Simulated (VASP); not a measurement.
# Electronic density of states of BaMn₂Bi₂

BaMn₂Bi₂ (space group I4/mmm, No. 139); a = 4.484 Å and c = 14.626 Å. Calculated in VASP with the r²SCAN+rVV10 functional (9 × 9 × 9 k-points). The cell was relaxed with r²SCAN+rVV10. Zero is the top of the valence band.

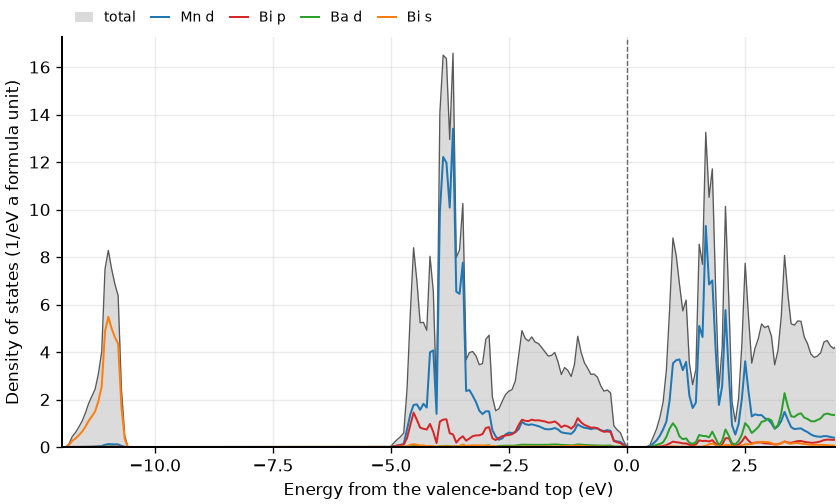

A gap of 0.42 eV parts the filled from the empty states on this mesh. From about −4.9 eV up to zero the filled states follow one another without a break and hold 22 electrons a formula unit; taken together they are mainly Mn d (about 45 %). Of the uppermost eV alone Mn d makes up only about 25 %. The next group, from −11.8 to −10.6 eV, holds 4 electrons: mostly Bi s (about 65 %). The run's other 40 electrons a formula unit lie deeper. In the first eV above the gap the states are mainly Mn d (about 45 %). Gaps from r²SCAN tend to be too small. The moments, up to 4.2 μB an atom, cancel, and both spins have the same total. The cell that ran holds 5 atoms. Shares are parts of the total, and like the curves by orbital they count only what lies inside spheres round the atoms. No spin–orbit coupling is included, which for Bi changes the states noticeably.

Cost of the run (VASP, SCF and DOS, r2SCAN+rVV10, spin-polarised, BaMn2Bi2, 5 atoms, k-mesh 9×9×9, cutoff 400 eV): 5.1 min of wall time on 8 MPI ranks of Intel Xeon 6975P-C (Granite Rapids), shared host.
